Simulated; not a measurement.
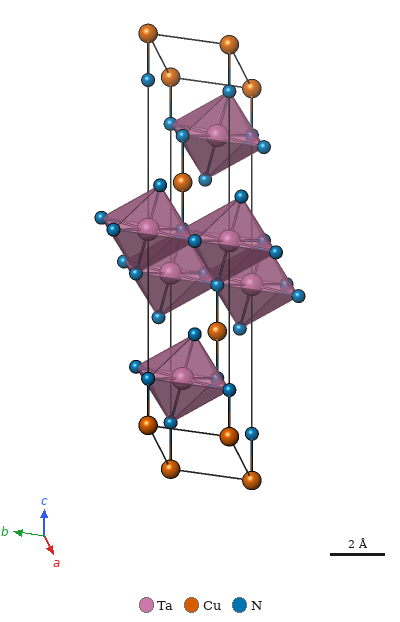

Figure 1. The input geometry (polyhedral view of the cell 3 times as large as that of the calculation, set on its symmetry axes, seen at an oblique angle; polyhedra are completed across the faces of the cell). An atom can appear more than once, as a periodic image.

**Single-point calculation, with input and output: TaCuN₂ (part 1 of 3)**

- system: TaCuN₂ (R-3m, 4 atoms in the cell)
- method: DFT PBEsol+U+J, spin-orbit coupling, plane waves, PAW, U = 4 eV, J = 0.7 eV on Ta atom 1 d; U = 4 eV, J = 0.7 eV on Cu atom 2 d

The structure derives from an entry of the Crystallography Open Database. It belongs to a series of runs on one base structure; here: random orbitals: pairs, high filling. Figures and captions count atoms from 1; the log counts them from 0 in places.

### What the program printed
```
Warning: output.stress: scf.convergence.dr2_threshold = 1e-7 eV (the SCF's general default) is looser than the 4e-10 eV advised for a printed stress (1e-10 eV for each atom of the cell: 4). What an SCF threshold leaves in a stress goes as its square root, and in the free energy as the threshold itself, and one threshold admits the most on a small cell: of the crystals measured, under no hybrid functional and no lock of the moments, on runs that ended without the residual-converged pass, on stresses that held no estimate of that error, the worst erred by over 100 MPa in a component at 1e-7 eV an atom and by under 5 at 1e-10. Set scf.convergence.dr2_threshold to 4e-10 eV or tighter. The threshold is an SCF's pass mark: one that does not reach it within its budget of iterations ends unconverged, or closes short of it on a stop that the run arms, and scf.convergence.dr2_threshold's page says what that costs each kind of run
basis.fft_grid_basis auto: the FFT boxes are laid along the combinations [[1, 0, -1], [0, 1, -1], [0, 0, 1]] of the cell's own vectors, 3.136, 3.136 and 6.088 Å long. The dense box has 24×24×45 points. Along the cell's own vectors, as sized, it would have 45×45×45, 3.52 times as many. basis.fft_grid_basis: typed keeps the cell's own vectors: state it where this run's energies or levels are differenced outside the engine with another run's, or held beside a run that keeps those vectors.
Ta: projections on atomic orbitals take those of the free atom [Kr 4d10 4f14] 5s2 5p6 5d3 6s2, of charge +0.00 (hamiltonian.pseudopotentials.projection_atoms); the dataset's partial waves leave at most 1.2e-6 of an orbital's norm unspanned inside its sphere
Cu: projections on atomic orbitals take those of the free atom [Ne] 3s2 3p6 3d10 4s1, of charge +0.00 (hamiltonian.pseudopotentials.projection_atoms); the dataset's partial waves leave at most 2.0e-9 of an orbital's norm unspanned inside its sphere
N: projections on atomic orbitals take those of the free atom [He] 2s2 2p3, of charge +0.00 (hamiltonian.pseudopotentials.projection_atoms); the dataset's partial waves leave at most 3.0e-12 of an orbital's norm unspanned inside its sphere
Engine: dft, aarch64-unknown-linux-gnu
Pseudopotentials: kind: paw_fr
Pseudopotential: Ta, paw_fr, valence charge 13, recommended cutoff 420 eV (normal), Ta.paw#standard-fr
Pseudopotential: Cu, paw_fr, valence charge 19, recommended cutoff 420 eV (normal), Cu.paw#standard-fr
Pseudopotential: N, paw_fr, valence charge 5, recommended cutoff 420 eV (normal), N.paw#standard-fr
Functional definition: PBEsol
  exchange = pbesol_x
  correlation = pbesol_c
Crystal: 4 atoms, lattice volume = 49.506 Å³
Basis set: ecut = 420 eV, 973 PW (Γ), FFT grids on a1−a3, a2−a3, a3, exchange–correlation on 48×48×90 points (8 copies of the dense FFT grid, shifted against one another)
Bands: 52, of which v1, the nominal top of the filled ones, is band 42 counted from 1 (41 counted from 0)
Symmetry: 2 space group operations
Magnetic group: BNS 2.4 (UNI 4), of the structure as read, at distance tolerance 3.7e-5 Å
k-points: 172 of 343
Projection manifold: j_resolved (fully-relativistic pseudo-atomic orbitals)
Non-local potential: Ta, projectors of the file, l = 0: 3, l = 1: 4, l = 2: 4, l = 3: 2
Non-local potential: Cu, projectors of the file, l = 0: 3, l = 1: 4, l = 2: 6, l = 3: 2
Non-local potential: N, projectors of the file, l = 0: 2, l = 1: 4, l = 2: 2
PAW form: soft (Blöchl's): semilocal exchange-correlation on the pseudo side does not see the compensation charge
PAW frozen core: Ta, regenerated for the run's functional, and the local potential with it (the file was generated under x = pbe(κ = 0.804, μ = 0.2195149727645171), c = pbe(β = 0.06672455060314922))
PAW frozen core: Cu, regenerated for the run's functional, and the local potential with it (the file was generated under x = pbe(κ = 0.804, μ = 0.2195149727645171), c = pbe(β = 0.06672455060314922))
PAW frozen core: N, regenerated for the run's functional, and the local potential with it (the file was generated under x = pbe(κ = 0.804, μ = 0.2195149727645171), c = pbe(β = 0.06672455060314922))
PAW one-centre angular grid: Ta, 590 points (default); XC on 64 Gauss nodes
PAW one-centre angular grid: Cu, 590 points (default); XC on 64 Gauss nodes
PAW one-centre angular grid: N, 110 points (default); XC on 64 Gauss nodes
Initial density: superposition of atomic densities (chi_scale 0.1, normalization cell, long waves kept (reshape's long-wave potential 0.09 eV rms))
Starting moments: Σ|m| = 2 μB on 2 of 4 sites
Initial wavefunctions: pseudopotential atomic-orbital guess
Functional: x = pbesol(κ = 0.804, μ = 0.12345679012345678), c = pbesol(β = 0.046)
```

Cost: the run behind this (4 atoms in its input) took 2.1 min (wall time) on 4 threads of Arm Neoverse V2, with a peak memory of 1.6 GiB. Launch command: `dft run input.yaml --threads 4 --pin off --max-ram 6144MiB --backend cpu --events-out ev --progress --plain --runs-dir out`. The host was shared, and the program was a development build.
